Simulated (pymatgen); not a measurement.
# Cs₂InSbCl₆ seen with X-rays and with neutrons

Cs₂InSbCl₆, cubic, space group Fm3̄m (No. 225), with a = 11.342 Å (computed by DFT). Both patterns were computed from this one structure by kinematic theory, for Cu Kα radiation (1.5418 Å) and neutrons of 1.909 Å (nuclear scattering alone). The axis d doesn’t depend on the wavelength, so lines of the same planes stand at the same place.

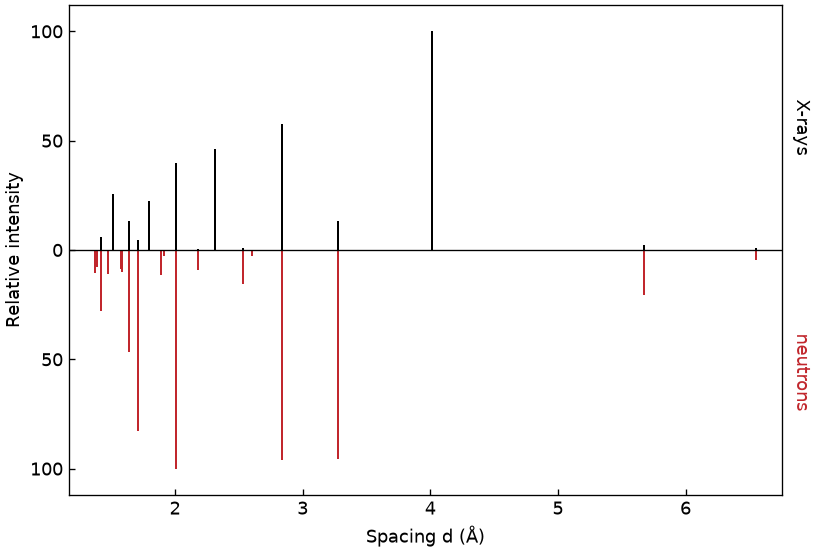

In the range that both cover, (220) (d = 4.010 Å) is the strongest line with X-rays and (440) (d = 2.005 Å) with neutrons. (222) goes from 13 % with X-rays to 95 % with neutrons. X-rays scatter from electrons, so Cs with 55 of them outweighs Cl with 17, and the atoms' scattering falls off towards small d. Neutrons scatter from nuclei, without such a fall-off, and with scattering lengths that have nothing to do with the number of electrons: 5.4 fm for Cs, 5.6 fm for Sb, 4.1 fm for In and 9.6 fm for Cl. Both patterns are scaled to their strongest line in the range shown; lines under about 2 % are missing. Whether Cs₂InSbCl₆ takes this structure at room conditions isn't tested here.

Wall times of the underlying runs (pymatgen, Cs2InSbCl6), all on 1 thread of Arm Neoverse N1, shared host:

| run | wall time |
| --- | --- |
| X-ray powder pattern | 3.1 s |
| neutron powder pattern | 3.2 s |
